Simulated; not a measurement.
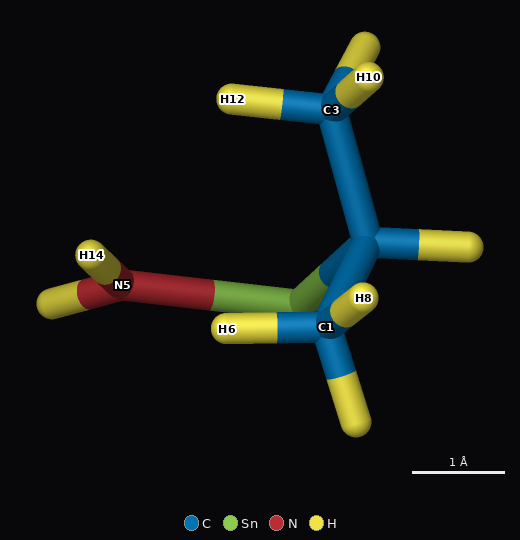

**Figure 1.** The input geometry (stick view, seen at a tilt; atoms are numbered from 1 in the order of the input). Sticks mark near contacts. Bond lengths as drawn: C–C 1.52 Å, C–H 1.09 to 1.10 Å, C–Sn 2.22 Å, H–N 1.01 Å and N–Sn 2.01 Å.

**Molecular dynamics, with input and output: C3H9NSn (part 1 of 3)**

- system: C3H9NSn
- method: RKS BLYP/def2-SVP

The geometry comes from this level: PBE0-D4/def2-TZVP. Figures and captions count atoms from 1; the log counts them from 0 in places.

The input:
```yaml
crystal:
  periodic: [false, false, false]
  atoms:
    - {symbol: C, position_ang: [-0.694736, 0.021050, 1.354213]}
    - {symbol: C, position_ang: [0.108643, -0.835101, 0.386485]}
    - {symbol: C, position_ang: [1.493569, -0.256445, 0.136906]}
    - {symbol: Sn, position_ang: [-0.988038, -1.143428, -1.519764]}
    - {symbol: N, position_ang: [-1.003294, 0.817997, -1.978931]}
    - {symbol: H, position_ang: [-0.870662, 1.025727, 0.956433]}
    - {symbol: H, position_ang: [-1.674921, -0.410877, 1.580200]}
    - {symbol: H, position_ang: [-0.169376, 0.143439, 2.310634]}
    - {symbol: H, position_ang: [0.220053, -1.837949, 0.815272]}
    - {symbol: H, position_ang: [2.052602, -0.138466, 1.074608]}
    - {symbol: H, position_ang: [2.099262, -0.889468, -0.519513]}
    - {symbol: H, position_ang: [1.441279, 0.732535, -0.329704]}
    - {symbol: H, position_ang: [-1.423752, 1.184846, -2.817968]}
    - {symbol: H, position_ang: [-0.603530, 1.557041, -1.419972]}
basis:
  gaussian: {orbitals: def2-SVP}
hamiltonian: {xc: {name: BLYP}}
md: {timestep: 0.5 fs, n_steps: 50, ensemble: nvt_nose_hoover, temperature: 300, initial_velocities: maxwell_boltzmann, seed: 944}
```

Run on 4 threads of Intel Xeon, 15 GiB of memory available, shared host.

Launch command:
```bash
dft run in.yaml --threads 4 --pin off --events-out ev --progress --plain --max-ram 11315MiB
```

The program's output:
```
Functional definition: BLYP
  name "BLYP"
  cite "Becke, Phys. Rev. A 38, 3098 (1988) doi:10.1103/PhysRevA.38.3098"
  cite "Lee, Yang & Parr, Phys. Rev. B 37, 785 (1988) doi:10.1103/PhysRevB.37.785"
  parameter beta = 0.0042
  parameter a = 0.04918
  parameter b = 0.132
  parameter c = 0.2533
  parameter d = 0.349
  exchange = b88_x(beta = beta)
  correlation = lyp_c(a = a, b = b, c = c, d = d)
1459 factors; their error is unknown
mean field evaluation 1: about -10546.5646 eV, gradient 1.0e2 eV
mean field evaluation 2: about -10429.6912 eV, gradient 2.0e2 eV
mean field evaluation 4: about -10566.8858 eV, gradient 4.2e1 eV
mean field evaluation 8: about -10571.6321 eV, gradient 3.6e-1 eV
mean field evaluation 16: about -10571.5671 eV, gradient 1.3e-3 eV
mean field -10571.56712324 eV, -388.4979261134 hartree, gradient 4.6e-5 eV, S^2 0.000000; 0 other end points of the search recorded, 0 dependent functions left out
the calculation of the forces begins
reference -10571.56746220 eV, -388.4979385702 hartree; 28, 28 occupied and 99, 99 virtual orbitals, 1459 factors
md step     0: t =     0.00 fs  T =   300.0 K  F+E_penalty+E_count = -10571.56712324 eV  E_kin = 0.465336 eV  conserved = -10571.10178724 eV  (31 SCF iters)
these checks for a lower state are left out or cut short: starts, cluster_reference, orbital_swaps, neighbouring_geometries, increment
1459 factors; their error is unknown
mean field -10571.56367709 eV, -388.4977994697 hartree, gradient 2.4e-5 eV, S^2 0.000000; 0 other end points of the search recorded, 0 dependent functions left out
the calculation of the forces begins
reference -10571.56401629 eV, -388.4978119354 hartree; 28, 28 occupied and 99, 99 virtual orbitals, 1459 factors
md step     1: t =     0.50 fs  T =   297.9 K  F+E_penalty+E_count = -10571.56367709 eV  E_kin = 0.462067 eV  conserved = -10571.10160983 eV  (32 SCF iters)
[... from here on the SCF iterations and repeated set-up lines of each step are left out, up to the last step ...]
md step     2: t =     1.00 fs  T =   281.5 K  F+E_penalty+E_count = -10571.53770607 eV  E_kin = 0.436666 eV  conserved = -10571.10104026 eV  (32 SCF iters)
md step     3: t =     1.50 fs  T =   256.1 K  F+E_penalty+E_count = -10571.49759772 eV  E_kin = 0.397254 eV  conserved = -10571.10034604 eV  (32 SCF iters)
md step     4: t =     2.00 fs  T =   228.3 K  F+E_penalty+E_count = -10571.45385103 eV  E_kin = 0.354089 eV  conserved = -10571.09976841 eV  (32 SCF iters)
md step     5: t =     2.50 fs  T =   203.7 K  F+E_penalty+E_count = -10571.41537598 eV  E_kin = 0.315960 eV  conserved = -10571.09942997 eV  (32 SCF iters)
md step     6: t =     3.00 fs  T =   185.8 K  F+E_penalty+E_count = -10571.38752136 eV  E_kin = 0.288224 eV  conserved = -10571.09932290 eV  (33 SCF iters)
md step     7: t =     3.50 fs  T =   175.8 K  F+E_penalty+E_count = -10571.37205340 eV  E_kin = 0.272728 eV  conserved = -10571.09936709 eV  (32 SCF iters)
md step     8: t =     4.00 fs  T =   173.3 K  F+E_penalty+E_count = -10571.36826648 eV  E_kin = 0.268841 eV  conserved = -10571.09948840 eV  (33 SCF iters)
md step     9: t =     4.50 fs  T =   177.0 K  F+E_penalty+E_count = -10571.37408710 eV  E_kin = 0.274513 eV  conserved = -10571.09966387 eV  (33 SCF iters)
md step    10: t =     5.00 fs  T =   184.8 K  F+E_penalty+E_count = -10571.38649221 eV  E_kin = 0.286703 eV  conserved = -10571.09991278 eV  (33 SCF iters)
md step    11: t =     5.50 fs  T =   194.2 K  F+E_penalty+E_count = -10571.40134421 eV  E_kin = 0.301258 eV  conserved = -10571.10025104 eV  (34 SCF iters)
md step    12: t =     6.00 fs  T =   201.7 K  F+E_penalty+E_count = -10571.41330164 eV  E_kin = 0.312875 eV  conserved = -10571.10063967 eV  (33 SCF iters)
md step    13: t =     6.50 fs  T =   203.6 K  F+E_penalty+E_count = -10571.41654926 eV  E_kin = 0.315858 eV  conserved = -10571.10095847 eV  (33 SCF iters)
md step    14: t =     7.00 fs  T =   197.3 K  F+E_penalty+E_count = -10571.40669712 eV  E_kin = 0.305993 eV  conserved = -10571.10103028 eV  (33 SCF iters)
md step    15: t =     7.50 fs  T =   182.5 K  F+E_penalty+E_count = -10571.38342286 eV  E_kin = 0.283101 eV  conserved = -10571.10070889 eV  (33 SCF iters)
md step    16: t =     8.00 fs  T =   163.1 K  F+E_penalty+E_count = -10571.35249706 eV  E_kin = 0.252938 eV  conserved = -10571.10000712 eV  (33 SCF iters)
md step    17: t =     8.50 fs  T =   146.1 K  F+E_penalty+E_count = -10571.32532323 eV  E_kin = 0.226653 eV  conserved = -10571.09917844 eV  (33 SCF iters)
md step    18: t =     9.00 fs  T =   139.8 K  F+E_penalty+E_count = -10571.31491709 eV  E_kin = 0.216845 eV  conserved = -10571.09864154 eV  (31 SCF iters)
md step    19: t =     9.50 fs  T =   149.2 K  F+E_penalty+E_count = -10571.32957632 eV  E_kin = 0.231476 eV  conserved = -10571.09873685 eV  (34 SCF iters)
md step    20: t =    10.00 fs  T =   173.5 K  F+E_penalty+E_count = -10571.36784085 eV  E_kin = 0.269076 eV  conserved = -10571.09948375 eV  (33 SCF iters)
md step    21: t =    10.50 fs  T =   205.3 K  F+E_penalty+E_count = -10571.41824359 eV  E_kin = 0.318515 eV  conserved = -10571.10054907 eV  (34 SCF iters)
md step    22: t =    11.00 fs  T =   234.5 K  F+E_penalty+E_count = -10571.46429808 eV  E_kin = 0.363790 eV  conserved = -10571.10145351 eV  (33 SCF iters)
md step    23: t =    11.50 fs  T =   252.1 K  F+E_penalty+E_count = -10571.49174566 eV  E_kin = 0.390994 eV  conserved = -10571.10183869 eV  (33 SCF iters)
md step    24: t =    12.00 fs  T =   253.8 K  F+E_penalty+E_count = -10571.49409688 eV  E_kin = 0.393714 eV  conserved = -10571.10162053 eV  (33 SCF iters)
md step    25: t =    12.50 fs  T =   241.4 K  F+E_penalty+E_count = -10571.47408877 eV  E_kin = 0.374500 eV  conserved = -10571.10097642 eV  (32 SCF iters)
md step    26: t =    13.00 fs  T =   220.8 K  F+E_penalty+E_count = -10571.44114441 eV  E_kin = 0.342461 eV  conserved = -10571.10021509 eV  (33 SCF iters)
md step    27: t =    13.50 fs  T =   199.1 K  F+E_penalty+E_count = -10571.40674939 eV  E_kin = 0.308805 eV  conserved = -10571.09961199 eV  (33 SCF iters)
md step    28: t =    14.00 fs  T =   182.3 K  F+E_penalty+E_count = -10571.38020923 eV  E_kin = 0.282704 eV  conserved = -10571.09930025 eV  (33 SCF iters)
md step    29: t =    14.50 fs  T =   173.5 K  F+E_penalty+E_count = -10571.36647039 eV  E_kin = 0.269127 eV  conserved = -10571.09926365 eV  (33 SCF iters)
md step    30: t =    15.00 fs  T =   173.3 K  F+E_penalty+E_count = -10571.36618441 eV  E_kin = 0.268821 eV  conserved = -10571.09941029 eV  (33 SCF iters)
md step    31: t =    15.50 fs  T =   180.2 K  F+E_penalty+E_count = -10571.37698790 eV  E_kin = 0.279514 eV  conserved = -10571.09965742 eV  (34 SCF iters)
md step    32: t =    16.00 fs  T =   191.6 K  F+E_penalty+E_count = -10571.39477230 eV  E_kin = 0.297137 eV  conserved = -10571.09996703 eV  (33 SCF iters)
md step    33: t =    16.50 fs  T =   204.1 K  F+E_penalty+E_count = -10571.41438314 eV  E_kin = 0.316553 eV  conserved = -10571.10032544 eV  (33 SCF iters)
md step    34: t =    17.00 fs  T =   214.0 K  F+E_penalty+E_count = -10571.42999682 eV  E_kin = 0.331972 eV  conserved = -10571.10069870 eV  (33 SCF iters)
md step    35: t =    17.50 fs  T =   217.7 K  F+E_penalty+E_count = -10571.43580263 eV  E_kin = 0.337668 eV  conserved = -10571.10099800 eV  (33 SCF iters)
md step    36: t =    18.00 fs  T =   212.4 K  F+E_penalty+E_count = -10571.42745009 eV  E_kin = 0.329420 eV  conserved = -10571.10108688 eV  (33 SCF iters)
md step    37: t =    18.50 fs  T =   197.6 K  F+E_penalty+E_count = -10571.40411579 eV  E_kin = 0.306522 eV  conserved = -10571.10083963 eV  (33 SCF iters)
md step    38: t =    19.00 fs  T =   176.3 K  F+E_penalty+E_count = -10571.37027258 eV  E_kin = 0.273455 eV  conserved = -10571.10024011 eV  (33 SCF iters)
md step    39: t =    19.50 fs  T =   154.6 K  F+E_penalty+E_count = -10571.33570188 eV  E_kin = 0.239823 eV  conserved = -10571.09946402 eV  (33 SCF iters)
md step    40: t =    20.00 fs  T =   140.2 K  F+E_penalty+E_count = -10571.31262406 eV  E_kin = 0.217503 eV  conserved = -10571.09885679 eV  (33 SCF iters)
md step    41: t =    20.50 fs  T =   139.0 K  F+E_penalty+E_count = -10571.31041599 eV  E_kin = 0.215539 eV  conserved = -10571.09876146 eV  (33 SCF iters)
md step    42: t =    21.00 fs  T =   151.7 K  F+E_penalty+E_count = -10571.33051076 eV  E_kin = 0.235266 eV  conserved = -10571.09928968 eV  (33 SCF iters)
md step    43: t =    21.50 fs  T =   173.3 K  F+E_penalty+E_count = -10571.36480157 eV  E_kin = 0.268810 eV  conserved = -10571.10022228 eV  (33 SCF iters)
md step    44: t =    22.00 fs  T =   194.9 K  F+E_penalty+E_count = -10571.39896787 eV  E_kin = 0.302286 eV  conserved = -10571.10112950 eV  (33 SCF iters)
md step    45: t =    22.50 fs  T =   207.6 K  F+E_penalty+E_count = -10571.41895173 eV  E_kin = 0.322027 eV  conserved = -10571.10161606 eV  (33 SCF iters)
md step    46: t =    23.00 fs  T =   206.6 K  F+E_penalty+E_count = -10571.41698601 eV  E_kin = 0.320419 eV  conserved = -10571.10151321 eV  (33 SCF iters)
md step    47: t =    23.50 fs  T =   192.5 K  F+E_penalty+E_count = -10571.39426204 eV  E_kin = 0.298535 eV  conserved = -10571.10092480 eV  (33 SCF iters)
md step    48: t =    24.00 fs  T =   170.7 K  F+E_penalty+E_count = -10571.35945489 eV  E_kin = 0.264745 eV  conserved = -10571.10014112 eV  (33 SCF iters)
md step    49: t =    24.50 fs  T =   148.6 K  F+E_penalty+E_count = -10571.32436381 eV  E_kin = 0.230523 eV  conserved = -10571.09948321 eV  (33 SCF iters)
these checks for a lower state are left out or cut short: starts, cluster_reference, orbital_swaps, neighbouring_geometries, increment
1459 factors; their error is unknown
mean field evaluation 416: about -10571.2990 eV, gradient 1.7e-5 eV
mean field -10571.29902252 eV, -388.4880735937 hartree, gradient 1.7e-5 eV, S^2 0.000000; 0 other end points of the search recorded, 0 dependent functions left out
the calculation of the forces begins
reference -10571.29936565 eV, -388.4880862037 hartree; 28, 28 occupied and 99, 99 virtual orbitals, 1459 factors
1459 factors; their error is unknown
mean field -10571.29902252 eV, -388.4880735937 hartree, gradient 2.4e-5 eV, S^2 0.000000; 1 other end points of the search recorded, 0 dependent functions left out
the calculation of the forces begins
reference -10571.29936565 eV, -388.4880862037 hartree; 28, 28 occupied and 99, 99 virtual orbitals, 1459 factors
md step    50: t =    25.00 fs  T =   132.6 K  F+E_penalty+E_count = -10571.29902252 eV  E_kin = 0.205702 eV  conserved = -10571.09915472 eV  (34 SCF iters)
```

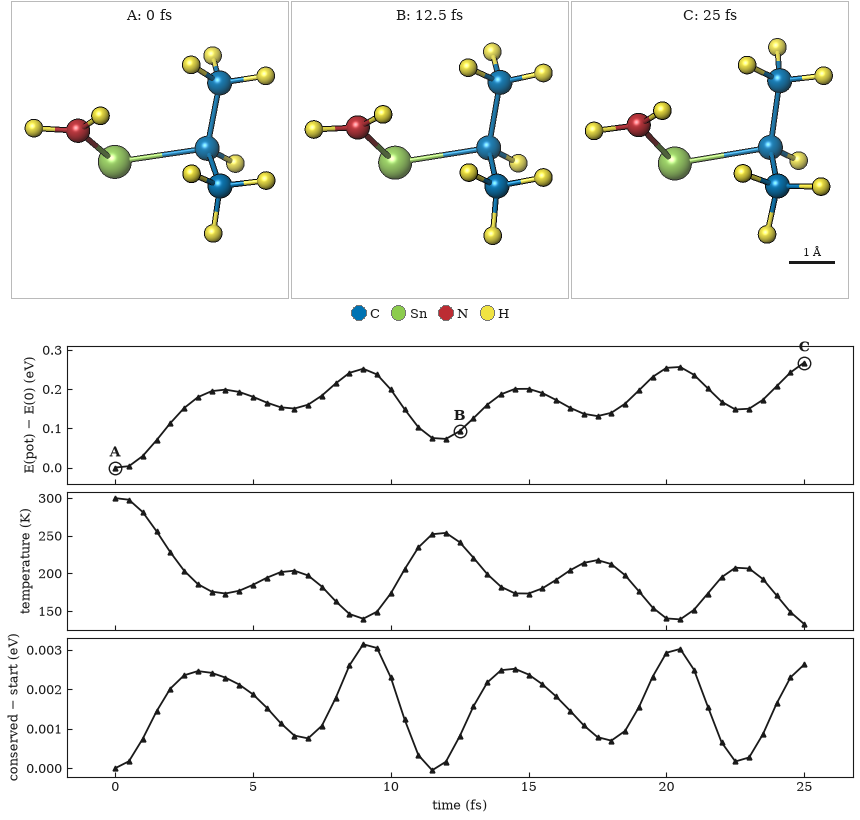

**Figure 2.** Frames of the molecular dynamics (ball-and-stick, seen at a tilt) above the curves, on which the letters mark them. The trajectory kept here has 51 frames over 25 fs. The temperature starts at 300 K, ranges from 133 to 300 K and averages 184 K over the second half. The potential energy ends 0.268 eV above its first value. The conserved quantity stays within 0.0032 eV. After an unweighted best fit of the last frame on the first, the root-mean-square displacement is 0.15 Å, and H8 has moved furthest (0.25 Å).

```
Total energy: -10571.29936565 eV, -388.4880862037 hartree
Atom 0 at    -0.717064     0.001956     1.296242 Å, force    -1.144679    -1.216236     0.623936 eV/Å
Atom 1 at     0.177365    -0.904915     0.417623 Å, force     0.416148     1.850063    -0.615389 eV/Å
Atom 2 at     1.530985    -0.176310     0.134641 Å, force     0.149965    -0.977510    -1.822903 eV/Å
Atom 3 at    -1.007195    -1.162549    -1.514289 Å, force    -0.043317     0.919345    -0.489276 eV/Å
Atom 4 at    -0.904872     0.946714    -1.983593 Å, force    -0.367159    -0.190019     0.054539 eV/Å
Atom 5 at    -0.933382     0.903986     0.733363 Å, force    -0.175665     0.807566    -0.202644 eV/Å
Atom 6 at    -1.736414    -0.515386     1.426411 Å, force     0.797304     0.556234     0.169776 eV/Å
Atom 7 at    -0.378135     0.327143     2.333263 Å, force     0.148416    -0.477490    -0.642423 eV/Å
Atom 8 at     0.333329    -1.889001     0.826552 Å, force     0.206549    -0.922486     0.562843 eV/Å
Atom 9 at     2.015179     0.000887     1.069732 Å, force     0.808715     0.485588     1.328046 eV/Å
Atom 10 at     2.310691    -0.790058    -0.485215 Å, force    -1.189546     0.710806     0.617815 eV/Å
Atom 11 at     1.381872     0.816325    -0.387252 Å, force     0.121386    -0.615131     0.296922 eV/Å
Atom 12 at    -1.517660     1.372386    -2.719146 Å, force     0.516733    -0.362397     0.514542 eV/Å
Atom 13 at    -0.514812     1.708248    -1.381035 Å, force    -0.244851    -0.568333    -0.395784 eV/Å
Dipole moment:    -0.064425     0.086640     0.002239 e Å
```

Trajectory as extended XYZ (Å, eV, eV/Å), 33 of the 51 frames kept, from step=0 to step=50:
```
14
Properties=species:S:1:pos:R:3:forces:R:3 step=0 time_fs=0.0 energy=-10571.56712 temperature=300.0
C    -0.6947    0.0210    1.3542    0.0035  -0.0767   0.0043
C     0.1086   -0.8351    0.3865    0.0885   0.1124   0.1346
C     1.4936   -0.2564    0.1369   -0.0124  -0.0746   0.0133
Sn   -0.9880   -1.1434   -1.5198   -0.4116  -1.2165  -0.4718
N    -1.0033    0.8180   -1.9789    0.0113   0.1241  -0.0073
H    -0.8707    1.0257    0.9564   -0.1023   0.5169  -0.1592
H    -1.6749   -0.4109    1.5802   -0.4999  -0.1927   0.1376
H    -0.1694    0.1434    2.3106    0.2306   0.0929   0.5065
H     0.2201   -1.8379    0.8153    0.0388  -0.4959   0.1830
H     2.0526   -0.1385    1.0746    0.3255   0.0806   0.4537
H     2.0993   -0.8895   -0.5195    0.3330  -0.2979  -0.3255
H     1.4413    0.7325   -0.3297    0.0171   0.5019  -0.2256
H    -1.4238    1.1848   -2.8180   -0.3119   0.3166  -0.6321
H    -0.6035    1.5570   -1.4200    0.2899   0.6088   0.3887
14
Properties=species:S:1:pos:R:3:forces:R:3 step=2 time_fs=1.0 energy=-10571.53771 temperature=281.5
C    -0.6977    0.0186    1.3416   -0.2217  -0.4377   1.0716
C     0.1120   -0.8391    0.3851   -0.0332   0.4702  -0.0419
C     1.4924   -0.2536    0.1429    0.1732  -0.2630  -1.5075
Sn   -0.9884   -1.1438   -1.5188   -0.4199  -1.1509  -0.5197
N    -0.9995    0.8220   -1.9802    0.0757   0.1293   0.1037
H    -0.8582    1.0245    0.9626   -0.2102   0.7216  -0.3146
H    -1.6980   -0.4134    1.6071    0.2370   0.1078  -0.1616
H    -0.1537    0.1449    2.3127   -0.0934   0.0067  -0.0279
H     0.2309   -1.8213    0.8191    0.0409  -1.0144   0.3731
H     2.0508   -0.1364    1.0593    0.6148   0.2044   0.9768
H     2.1199   -0.9029   -0.5398   -0.2860   0.3558   0.3196
H     1.4078    0.7409   -0.3456    0.1982   0.0501   0.0377
H    -1.4275    1.2030   -2.8083   -0.3401   0.2915  -0.6697
H    -0.6014    1.5600   -1.4149    0.2648   0.5286   0.3605
```
